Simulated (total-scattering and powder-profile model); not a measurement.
# SiO₂: one structure, two pair distribution functions

SiO₂, tetragonal, space group I4₁/amd (No. 141), with a = 13.810 Å and c = 6.434 Å (computed by DFT). Both functions were computed from this structure, cut at Q = 27 Å⁻¹.

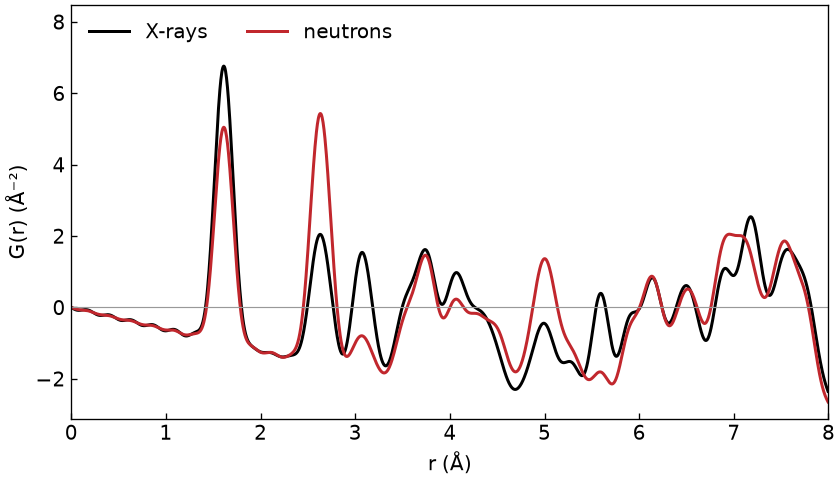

Every pair of atoms contributes at the same distance to both curves, but not with the same weight, since it counts by the product of what both atoms scatter. Si–Si pairs, nearest at 3.05 Å, have a weight of 1.96 with X-rays and 0.62 with neutrons (1 would be a pair of average scatterers). X-rays weigh atoms by their electrons (Si 14 and O 8), neutrons by nuclear scattering lengths (Si 4.1 fm and O 5.8 fm). This is not the usual form of SiO₂, which has the space group P3₁21.
